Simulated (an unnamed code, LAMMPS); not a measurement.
## Amorphous Al2O3 (155 atoms): a reference run and its variants

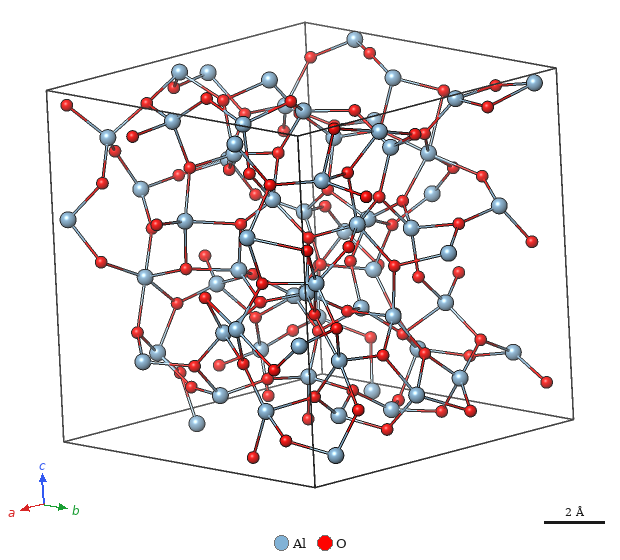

The cell (aluminium light blue, oxygen red). Some periodic images of atoms are drawn too.

Density of this cell: 3.00 g/cm³. The cell holds 155 atoms: 62 Al and 93 O. Its edges and angles: a = 12.051 Å, b = 12.051 Å, c = 12.051 Å, α = 90.0°, β = 90.0°, γ = 90.0°. 155 atoms (62 Al, 93 O) placed at random at 3 g/cm³, melted at 5000 K for 10 ps at fixed volume with the Morse and Coulomb pair potential with partial charges (Pedone, Malavasi, Menziani, Cormack and Segre, J. Phys. Chem. B 110, 11780 (2006)). Quenched from 5000 K to 300 K at 20 K/ps and fixed volume, held 5 ps, then minimised at fixed cell.

Geometry: as built.

Reference run: Kohn-Sham DFT, PBE, PAW (set soft_2), plane waves (unnamed code), cutoff 420 eV, Γ point, fermi-dirac smearing of 0.025 eV.

| Item | Value |
| --- | --- |
| r.m.s. force component | 0.4218 eV/Å |
| pressure | 3.476 GPa |
| gap (highest filled to lowest empty level) | 3.143 eV |
| SCF cycles | 9 |
| time | 87 s on 4 threads of Arm Neoverse N1, shared host |

**Question.** The same geometry is run again with each of these changes. How far do the results move, and how long does each run take?
- functional r2SCAN (500 eV)
- spin polarised
- cutoff 300 eV
- k-mesh 2×2×2
- accuracy = "high"

Differences are against the plane-wave reference (Kohn-Sham DFT, PBE, PAW (set soft_2), plane waves), whose r.m.s. force component is 0.422 eV/Å. Energies are set beside the reference only for runs with its functional, potentials and electron count. The program adds a Pulay correction for the finite basis to its stress, so pressure follows the cutoff otherwise than in a code without one. Times are for 4 threads of Arm Neoverse N1, shared host. The reference's time includes ELF and grids, which some other runs skip.

```csv
run,"Δ force, r.m.s. (meV/Å)",share of r.m.s. force (%),Δ energy (meV/atom),Δ pressure (GPa),Δ gap (eV),cycles,time,host memory (GiB)
reference,-,-,-,-,-,9,87 s,2.5
functional r2SCAN (500 eV),65.2,15.5,-,-5.22,0.614,9,2.7 min,5.0
spin polarised §,0.013,0.0031,0,0,0,14,2 min,3.9
cutoff 300 eV,50.3,11.9,287,0.133,-0.0416,10,57 s,1.7
k-mesh 2×2×2,1.59,0.377,-0.559,0.0113,0.003,9,15 min,6.8
accuracy = "high",0.017,0.004,0,0,0,12,98 s,2.6
```

§ No starting moments were typed, so this run doesn't test for magnetism.

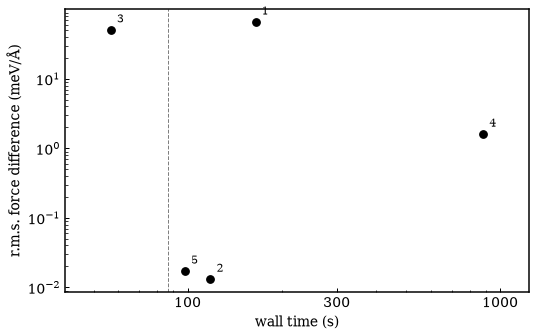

Force difference from the reference against wall time; the dashed line marks the reference's time. Points: 1 functional r2SCAN (500 eV); 2 spin polarised; 3 cutoff 300 eV; 4 k-mesh 2×2×2; 5 accuracy = "high".

The change to functional r2SCAN (500 eV) moves the forces by 65 meV/Å r.m.s. (15 %). Left aside, for changing more than the model or being in doubt: spin polarised (0.013 meV/Å). Among numerical settings the force difference runs from 0.017 meV/Å (accuracy = "high") to 50 meV/Å (cutoff 300 eV). 

[Logs are printed without paths, hosts, clocks, repeated set-up lines and the standing remarks that a program may print on its own settings, such as how far it seeks lower states.]

[Hosts, paths, dates, database ids (printed as entryN), source tags and the programs' standing remarks are cut or masked in the printed files.]
